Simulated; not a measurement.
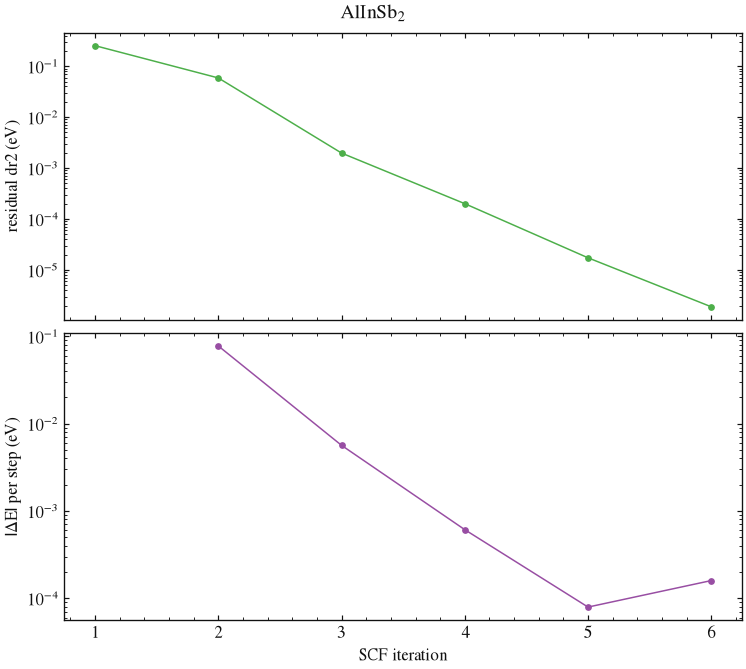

The plot shows the SCF iterations of a calculation: density residual dr2, step-to-step change of the Harris–Foulkes energy. The starting density is a sum of atomic densities corrected by a trained network.

- system: AlInSb$_{2}$ (P1, 16 atoms in the cell)
- method: unnamed code, DFT r2SCAN, scalar-relativistic, plane waves, PAW; cutoff 500 eV, 4×4×4 k-mesh, Gaussian smearing of 0.05 eV

**Was self-consistency reached?**

It did not finish: the time limit cut it off after 6 iterations. The residual is still falling at the last step (down to 1.9 × 10⁻⁶).

Timing: the r2SCAN single point behind this was stopped at its time limit after 4.3 min of wall time on 2 threads of AMD EPYC (Zen 3). Shared host; development build.
